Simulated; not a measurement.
## One crystal, many levels of theory: CaHBr (layers cut from the bulk crystal)

Wanted: a ladder of band gaps for CaHBr (layers cut from the bulk crystal), cheapest first.

Method: density functionals, hybrids and G0W0, plane waves, PAW.

**1. The structure**

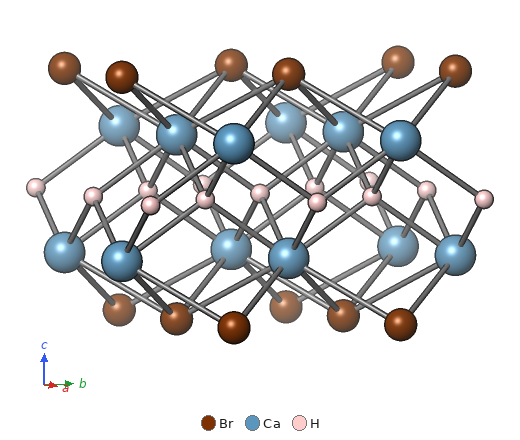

The starting structure, seen from the side, with the c axis up (bromine brown, calcium blue, hydrogen pink). 2×2×1 cells are drawn. Some periodic images of atoms are drawn too.

The cell holds 6 atoms: 2 Br, 2 Ca and 2 H. Cell: a = 3.730 Å, b = 3.730 Å, c = 33.700 Å, α = 90.0°, β = 90.0°, γ = 90.0°. It derives from CaHBr. Vacuum lies along c.

The structure was relaxed with PBEsol-D3(BJ). At the settings of the band run the largest force is still 0.06 eV/Å. The runs that relaxed it are not among those shown. The default PAW set here is soft_2. Its files were made with PBE. The Coulomb interaction is cut off across the vacuum.

**2. PBEsol on the 6×6×1 mesh**

The cheap functional maps the bands first; the places of the edges decide which points the dearer methods must see.

This step: DFT, PBEsol, plane waves, PAW.

Input file input.yaml:

```yaml
crystal:
  lattice:
    - [3.7301671325, 0.0, 0.0]
    - [0.0, 3.7301671325, 0.0]
    - [0.0, 0.0, 33.7]
  atoms:
    - { symbol: Br, position: [0.0, 0.5, 0.4221900662] }
    - { symbol: Ca, position: [0.5, 0.0, 0.4620996269] }
    - { symbol: H, position: [0.5, 0.5, 0.5] }
    - { symbol: H, position: [0.0, 0.0, 0.5] }
    - { symbol: Ca, position: [0.0, 0.5, 0.5379003731] }
    - { symbol: Br, position: [0.5, 0.0, 0.5778099338] }
  periodic: [true, true, false]
kpoints:
  mp_grid: { grid: [6, 6, 1] }
  band_path:
    path: [[0, 0, 0], [0.5, 0, 0], [0.5, 0.5, 0], [0, 0.5, 0], [0, 0, 0]]
    npoints: 10
hamiltonian:
  xc: pbesol
scf:
  occupations: { method: fermi_dirac, width: 0.02 }
  n_extra_bands: 6
output:
  eigenvalues: true
  forces: true
  stress: true
  write_density: true
  write_potential: true
  elf: true
  volumetric_format: npy
```

Run with:

```sh
dft run input.yaml --threads 8 --pin off --max-ram 17510MiB --backend cpu --events-out ev --progress --plain --runs-dir out
```

Numbers of over 12 decimals in the logs are rounded to 6 here.

The program printed:

```text
scf.n_extra_bands = 6 over 18 filled bands (N_el = 36.0): the run solves 24 bands
Engine: dft, aarch64-unknown-linux-gnu
Pseudopotentials: kind: paw
Pseudopotential: Br, paw, valence charge 7, recommended cutoff 420 eV (normal), Br.paw
Pseudopotential: Ca, paw, valence charge 10, recommended cutoff 420 eV (normal), Ca.paw
Pseudopotential: H, paw, valence charge 1, recommended cutoff 420 eV (normal), H.paw
Functional definition: PBEsol
  exchange = pbesol_x
  correlation = pbesol_c
Crystal: 6 atoms, lattice volume = 468.907 Å³
Basis set: ecut = 420 eV, 9161 PW (Γ), exchange–correlation on 50×50×480 points (8 copies of the dense FFT grid, shifted against one another)
Bands: 24, of which v1, the nominal top of the filled ones, is band 18 counted from 1 (17 counted from 0)
Symmetry: 16 space group operations
Space group: P4/nmm (ITA 129), of the structure as read, at distance tolerance 7.8e-5 Å
k-points: 10 of 36
Non-local potential: Br, projectors of the file, l = 0: 2, l = 1: 2, l = 2: 2
Non-local potential: Ca, projectors of the file, l = 0: 3, l = 1: 2, l = 2: 2
Non-local potential: H, projectors of the file, l = 0: 2, l = 1: 1
PAW form: soft (Blöchl's): semilocal exchange-correlation on the pseudo side does not see the compensation charge
PAW frozen core: Br, regenerated for the run's functional, and the local potential with it (the file was generated under x = pbe(κ = 0.804, μ = 0.219515), c = pbe(β = 0.066725))
PAW frozen core: Ca, regenerated for the run's functional, and the local potential with it (the file was generated under x = pbe(κ = 0.804, μ = 0.219515), c = pbe(β = 0.066725))
PAW one-centre angular grid: Br, 110 points (default); XC on 64 Gauss nodes
PAW one-centre angular grid: Ca, 110 points (default); XC on 64 Gauss nodes
PAW one-centre angular grid: H, 110 points (default); XC on 64 Gauss nodes
Initial density: superposition of atomic densities (neutral atoms: chi_scale 0, normalization atom), corrected by the library's trained network
Initial wavefunctions: pseudopotential atomic-orbital guess
Functional: x = pbesol(κ = 0.804, μ = 0.123457), c = pbesol(β = 0.046)
SCF iter   1: F=—  HF=-9099.881210 eV  |F-HF|=—  |Δ(HF+E_count)|=         —  Δρ=2.55e-3  dr2=2.62e-2  ethr=1.77e-3  ⟨swp⟩=23.9  Hψ=2861  notcnv=0
preconditioner: auto → Resta (q_TF=auto, 1.779 Å⁻¹)  ε∞=1.6  [insulator: Δε(μ)=3.979 eV  Ē_g=9.515 eV  σ=0.020 eV  W_gap=1.00  n_scr=46 (ndim 8)  ℏωp=7.7 eV  f_vac=0.733  D(μ)=0.00/eV (n_scr^D=0)  ε∞_Penn≈1.6  vacuum switching on, ρ_ref=6.6e-3 e/Å³]
SCF iter   2: F=—  HF=-9099.876762 eV  |F-HF|=—  |Δ(HF+E_count)|=   4.45e-3  Δρ=1.01e-3  dr2=3.53e-3  ethr=7.28e-5  ⟨swp⟩=3.3  Hψ=561  notcnv=0  defer=17
SCF iter   3: F=—  HF=-9099.876166 eV  |F-HF|=—  |Δ(HF+E_count)|=   5.96e-4  Δρ=1.83e-4  dr2=1.94e-4  ethr=9.81e-6  ⟨swp⟩=3.0  Hψ=475  notcnv=0  defer=17
SCF iter   4: F=—  HF=-9099.876181 eV  |F-HF|=—  |Δ(HF+E_count)|=   1.47e-5  Δρ=7.23e-5  dr2=1.54e-5  ethr=5.38e-7  ⟨swp⟩=3.0  Hψ=449  notcnv=0  defer=17
SCF iter   5: F=—  HF=-9099.875863 eV  |F-HF|=—  |Δ(HF+E_count)|=   3.18e-4  Δρ=2.31e-5  dr2=3.90e-6  ethr=4.29e-8  ⟨swp⟩=2.9  Hψ=428  notcnv=0  defer=17
SCF iter   6: F=—  HF=-9099.875864 eV  |F-HF|=—  |Δ(HF+E_count)|=   1.02e-6  Δρ=7.62e-6  dr2=3.89e-7  ethr=1.08e-8  ⟨swp⟩=2.9  Hψ=370  notcnv=0  defer=17
SCF iter   7: F=-9099.875864 eV  HF=-9099.875864 eV  |F-HF|=8.99e-10  |Δ(HF+E_count)|=   2.02e-7  Δρ=2.06e-6  dr2=2.87e-8  ethr=2.78e-10  ⟨swp⟩=23.4  Hψ=2537  notcnv=0
SCF 1 converged in 7 iterations: F = -9099.875864 eV  dr2 = 2.87e-8
[...]
NSCF: frozen V_eff on 41 k-points
SCF converged after 7 iterations
Free energy (F): -9099.875864 eV
Harris-Foulkes:  -9099.875864 eV  (|F-HF|=8.99e-10)
Internal energy: -9099.875864 eV  (E = F + TS)
E sigma→0 (E₀):  -9099.875864 eV
Fermi energy:    -4.726818 eV
--- Per-component energies (eV) ---
  E_band       = -708.350573
  E_kinetic    = 853.636552
  E_local      = -53806.929901  (includes V_loc(G=0)·N_el)
  E_nonlocal   = 273.144333
  E_hartree    = 26350.579968
  E_xc         = -815.355849
  E_vxc        = -575.212922  (∫ρ·V_xc dr)
  E_paw        = -6080.174028  (= ΣΔE_a)
  E_vpaw       = -154.130009  (= ΣTr[D̂ρ^β])
  E_aug_tail   = -0.002378  (compensation charges beyond the density's cutoff)
  E_ewald      = 24124.803308
  E_core_change = 0.422129  (= ΣΔE_core)
  E_smearing   = -0.000000  (= −TS)
  E_closure    = -0.000000  (closes the sum)
  Σ components = -9099.875864   (vs F -9099.875864, Δ=0.00e0)
--- Forces (eV/Å), atoms counted from 1 ---
  atom   1  Br     0.00000000     0.00000000    -0.05775279
  atom   2  Ca     0.00000000     0.00000000    -0.04367467
  atom   3  H     -0.00000000     0.00000000     0.00000000
  atom   4  H     -0.00000000     0.00000000    -0.00000000
  atom   5  Ca     0.00000000     0.00000000     0.04367467
  atom   6  Br     0.00000000     0.00000000     0.05775279
  max |Σ_I F_I| component: 6.94e-18 eV/Å
--- 2D stress c σ (N/m, compression-positive) ---
        1.114489       0.000000       0.000000
        0.000000       1.114489       0.000000
        0.000000       0.000000       0.000000
  P = ½ c Tr σ = 1.1145 N/m
--- Band table (eV; the first three rows and the last of 10) ---
  k-point 0: bands = [... 14 lower, -7.5240, -7.5240, -7.2860, -6.7729, -2.6968, -1.9632 (-1.9632°), -1.3209, -1.1286, ... 2 higher]
  k-point 1: bands = [... 14 lower, -7.5329, -7.5126, -7.1386, -6.7969, -2.2914, -1.9240, -1.5807 (-1.5807°), -1.3134 (-1.3134°), ... 2 higher]
  k-point 2: bands = [... 14 lower, -7.5195, -7.4997, -7.1385, -7.1340, -2.1457, -1.9410, -1.3956, -0.9668, ... 2 higher]
  k-point 9: bands = [... 14 lower, -8.1682, -8.1682, -7.6912, -7.6912, -2.1713, -2.1713, -0.4715, -0.4715, ... 2 higher]
  ° read free of the cell's end (the report's vacuum.weakly_bound_levels)
```

It took 2.8 s on 8 threads of Arm Neoverse V2, shared host; peak memory 0.99 GiB; 19 s of CPU time.

In the SCF lines HF is the Harris–Foulkes energy and dr2 the Hartree energy of the density residual, in eV; the loop may stop once dr2 is under the threshold and the program's other checks hold. Hψ counts applications of the Hamiltonian.

This step gave:

```
filled bands                    : 18
gap                             : 4.062 eV
valence top at                  : k = (0.100, 0.000, 0.000)
conduction bottom at            : Γ
least direct gap                : 4.076 eV
cell height                     : 33.70 Å
thickness between outer atoms   : 5.244 Å
ionisation potential (top face) : 6.759 eV
electron affinity (top face)    : 2.697 eV
```

The gap is indirect, with the least direct gap 0.014 eV higher.

**3. PBEsol+SOC on the 6×6×1 mesh**

Spin-orbit coupling can split or shift the edges; a non-collinear run measures by how much.

This step: DFT, PBEsol with spin-orbit coupling, plane waves, PAW.

Changes to input.yaml since step 2:

```diff
@@ -21,4 +21,7 @@
 scf:
-  occupations: { method: fermi_dirac, width: 0.02 }
-  n_extra_bands: 6
+  occupations: { method: fixed }
+  n_extra_bands: 12
+magnetization:
+  noncollinear: true
+  spin_orbit: true
 output:
```

The program printed:

```text
[...]
non-collinear run that drives no moment, with spin-orbit: no starting moment large enough to seed its density (crystal.atoms[].spin), no starting occupations that ask for one, no magnetisation constraint and no magnetic field, so the semilocal B_xc is pinned to zero
Crystal: 6 atoms, lattice volume = 468.907 Å³
Basis set: ecut = 420 eV, 9161 PW (Γ), exchange–correlation on 50×50×480 points (8 copies of the dense FFT grid, shifted against one another)
Bands: 48, of which v1, the nominal top of the filled ones, is band 36 counted from 1 (35 counted from 0)
Symmetry: 16 space group operations + 16 with time reversal
[...]
k-points: 10 of 36
Projection manifold: j_resolved (fully-relativistic pseudo-atomic orbitals)
[...]
atom   4  H      0.00000000     0.00000000     0.00000000
  atom   5  Ca     0.00000000     0.00000000     0.04213830
  atom   6  Br     0.00000000     0.00000000     0.05916427
  max |Σ_I F_I| component: 6.94e-18 eV/Å
--- 2D stress c σ (N/m, compression-positive) ---
        1.119789       0.000000       0.000000
        0.000000       1.119789       0.000000
        0.000000       0.000000       0.000000
  P = ½ c Tr σ = 1.1198 N/m
--- Band table (eV; the first three rows and the last of 10) ---
  k-point 0: bands = [... 32 lower, -7.2063, -7.2063, -6.7714, -6.7714, -2.6952, -2.6952, -1.9615 (-1.9615°), -1.9615 (-1.9615°), ... 8 higher]
  k-point 1: bands = [... 32 lower, -7.0886, -7.0886, -6.7904, -6.7904, -2.2901, -2.2901, -1.9221, -1.9221, ... 8 higher]
  k-point 2: bands = [... 32 lower, -7.1268, -7.1268, -7.0856, -7.0856, -2.1443, -2.1443, -1.9396, -1.9396, ... 8 higher]
  k-point 9: bands = [... 32 lower, -7.6888, -7.6888, -7.6888, -7.6888, -2.1704, -2.1704, -2.1704, -2.1704, ... 8 higher]
  ° read free of the cell's end (the report's vacuum.weakly_bound_levels)
[key lines of the parts left out:]
SCF converged after 8 iterations
Magnetization: |M| = 0.0000 μB,  M = (+0.0000, +0.0000, +0.0000) μB
Free energy (F): -9100.647578 eV
Fermi energy:    -6.771361 eV
```

Wall time 27 s (8 threads); peak memory 2.6 GiB; 3.4 min of CPU time.

This step gave:

| Item | Value |
| --- | --- |
| filled bands | 36 |
| gap | 4.058 eV |
| valence top at | k = (0.100, 0.000, 0.000) |
| conduction bottom at | Γ |
| least direct gap | 4.076 eV |
| cell height | 33.70 Å |
| thickness between outer atoms | 5.244 Å |
| ionisation potential (top face) | 6.754 eV |
| electron affinity (top face) | 2.695 eV |

The gap is that of PBEsol.

**4. r2SCAN on the 6×6×1 mesh**

r2SCAN sits between gradient functionals and hybrids in what it does to gaps, at little more than semilocal cost.

This step: DFT, r2SCAN, plane waves, PAW.

input.yaml, the sections that differ from step 3:

```yaml
kpoints:
  mp_grid: { grid: [6, 6, 1] }
  band_path:
    path:
      - [0.0, 0.0, 0.0]
      - [0.5, 0.0, 0.0]
      - [0.5, 0.5, 0.0]
      - [0.0, 0.5, 0.0]
      - [0.1, 0.0, 0.0]
    npoints: 1
hamiltonian:
  xc: r2scan
scf:
  occupations: { method: fixed }
  n_extra_bands: 6
# crystal, output: as in step 3
# magnetization: removed
```

The program printed:

```text
[...]
Crystal: 6 atoms, lattice volume = 468.907 Å³
Basis set: ecut = 500 eV, 11947 PW (Γ), exchange–correlation on 120×120×1000 points (64 copies of the dense FFT grid, shifted against one another)
Bands: 24, of which v1, the nominal top of the filled ones, is band 18 counted from 1 (17 counted from 0)
Symmetry: 16 space group operations
[...]
k-points: 10 of 36
[...]
k-point 1: bands = [... 14 lower, -7.8898, -7.8713, -7.5084, -7.1764, -1.9828, -1.6399 (-1.6399°), -1.1406 (-1.1406°), -1.0341 (-1.0341°), ... 2 higher]
  k-point 2: bands = [... 14 lower, -7.8721, -7.8545, -7.5223, -7.5150, -1.8649, -1.6352, -1.1174, -0.5500 (-0.5500°), ... 2 higher]
  k-point 9: bands = [... 14 lower, -8.4898, -8.4898, -8.1104, -8.1104, -1.8391, -1.8391, -0.1356, -0.1356, ... 2 higher]
  ° read free of the cell's end (the report's vacuum.weakly_bound_levels)
[key lines of the parts left out:]
SCF converged after 6 iterations
Free energy (F): -9270.017960 eV
Fermi energy:    -7.129129 eV
P = ½ c Tr σ = 2.6096 N/m
```

It took 4.3 s on 8 threads; peak memory 1.8 GiB; 30 s of CPU time.

Numbers from this step:

```yaml
gap: 4.736 eV
valence_top_at: k = (0.100, 0.000, 0.000)
conduction_bottom_at: Γ
least_direct_gap: 4.738 eV
ionisation_potential_top_face: 7.127 eV
electron_affinity_top_face: 2.391 eV
```

The gap stands +0.67 eV against PBEsol.

**5. HSE06 on the 4×4×1 mesh**

The screened hybrid is the usual rung above semilocal functionals: a quarter of exact exchange, cut off beyond a few ångström.

This step: DFT, HSE06, plane waves, PAW.

Changes to input.yaml since step 4:

```diff
@@ -14,3 +14,3 @@
 kpoints:
-  mp_grid: { grid: [6, 6, 1] }
+  mp_grid: { grid: [4, 4, 1] }
   band_path:
@@ -24,3 +24,3 @@
 hamiltonian:
-  xc: r2scan
+  xc: hse06
 scf:
@@ -28,9 +28,4 @@
   n_extra_bands: 6
+  convergence: { dr2_threshold: 1.0e-10 }
 output:
   eigenvalues: true
-  forces: true
-  stress: true
-  write_density: true
-  write_potential: true
-  elf: true
-  volumetric_format: npy
```

The program printed:

```text
[...]
davidson cushion auto → on  (no smearing: the cushion is to keep the highest requested band from converging to the state above it; pin scf.eigensolver.cushion to override)
Crystal: 6 atoms, lattice volume = 468.907 Å³
Basis set: ecut = 420 eV, 9161 PW (Γ)
Bands: 24, of which v1, the nominal top of the filled ones, is band 18 counted from 1 (17 counted from 0)
Symmetry: 16 space group operations
[...]
k-points: 6 of 16
[...]
k-point 0: bands = [... 14 lower, -8.3497, -8.3497, -8.1206, -7.5267, -2.0790, -1.4898, -0.7756, -0.6964, ... 2 higher]
  k-point 1: bands = [... 14 lower, -8.3411, -8.3220, -7.9622, -7.7615, -1.4336, -1.4187, -0.6761, -0.6464, ... 2 higher]
  k-point 2: bands = [... 14 lower, -8.3108, -8.3108, -8.1186, -8.1186, -1.4224, -1.4224, -0.1725, -0.1725, ... 2 higher]
  k-point 5: bands = [... 14 lower, -9.0026, -9.0026, -8.6589, -8.6589, -1.6290, -1.6290, 0.1095, 0.1095, ... 2 higher]
  the weakly bound empty levels are not read free of the cell's end (exact_exchange)
[key lines of the parts left out:]
Free energy (F): -9245.612407 eV
Fermi energy:    -7.526708 eV
```

Elapsed: 35 s, on 8 threads; peak memory 5.3 GiB; 4.2 min of CPU time.

This step gave:

| Item | Value |
| --- | --- |
| gap | 5.448 eV |
| valence top at | Γ |
| conduction bottom at | Γ |
| least direct gap | 5.448 eV |
| ionisation potential (top face) | 7.527 eV |
| electron affinity (top face) | 2.079 eV |

The gap stands +1.39 eV against PBEsol.

**6. PBE0 on the 4×4×1 mesh**

PBE0 differs from HSE06 by long-range exchange, so the pair shows what that tail is worth.

This step: DFT, PBE0, plane waves, PAW.

Changes to input.yaml since step 5:

```diff
@@ -24,3 +24,3 @@
 hamiltonian:
-  xc: hse06
+  xc: pbe0
 scf:
@@ -28,3 +28,2 @@
   n_extra_bands: 6
-  convergence: { dr2_threshold: 1.0e-10 }
 output:
```

The program printed:

```text
[...]
Crystal: 6 atoms, lattice volume = 468.907 Å³
Basis set: ecut = 420 eV, 9161 PW (Γ)
Bands: 24, of which v1, the nominal top of the filled ones, is band 18 counted from 1 (17 counted from 0)
Symmetry: 16 space group operations
[...]
k-points: 6 of 16
[...]
SCF iter   1: F=—  HF=-9239.777787 eV  |F-HF|=—  |Δ(HF+E_count)|=         —  Δρ=9.16e-4  dr2=4.92e-3  ethr=1.77e-3  ⟨swp⟩=14.0  Hψ=930  notcnv=0
[...]
k-point 0: bands = [... 14 lower, -8.7360, -8.7360, -8.5115, -7.9135, -1.7211, -1.1596, -0.4726, -0.3293, ... 2 higher]
  k-point 1: bands = [... 14 lower, -8.7267, -8.7071, -8.3495, -8.1521, -1.0684, -1.0579, -0.3297, -0.2729, ... 2 higher]
  k-point 2: bands = [... 14 lower, -8.6957, -8.6957, -8.5098, -8.5098, -1.0571, -1.0571, 0.2049, 0.2049, ... 2 higher]
  k-point 5: bands = [... 14 lower, -9.4013, -9.4013, -9.0651, -9.0651, -1.2698, -1.2698, 0.4767, 0.4767, ... 2 higher]
  the weakly bound empty levels are not read free of the cell's end (exact_exchange)
[key lines of the parts left out:]
Free energy (F): -9245.945771 eV
Fermi energy:    -7.913473 eV
```

It took 36 s on 8 threads; peak memory 5.3 GiB; 4.3 min of CPU time.

This step gave:

* gap: 6.192 eV
* valence top at: Γ
* conduction bottom at: Γ
* least direct gap: 6.192 eV
* ionisation potential (top face): 7.913 eV
* electron affinity (top face): 1.721 eV

The gap stands +2.13 eV against PBEsol.

[end of part 1 of 2]

[Paths, hosts, dates, memory and timing lines, banners, echoed tables and standing remarks are left out of the program output.]

[Logs are printed without paths, hosts, clocks, repeated set-up lines and the standing remarks that a program may print on its own settings, such as how far it seeks lower states.]

[Runs of the session that timed out or met a known fault of the program may be left out.]

[Cells called generated may have been cut or substituted from an entry of the Crystallography Open Database or the Materials Project.]

[Hosts, paths, dates, database ids (printed as entryN), source tags and the programs' standing remarks are cut or masked in the printed files.]
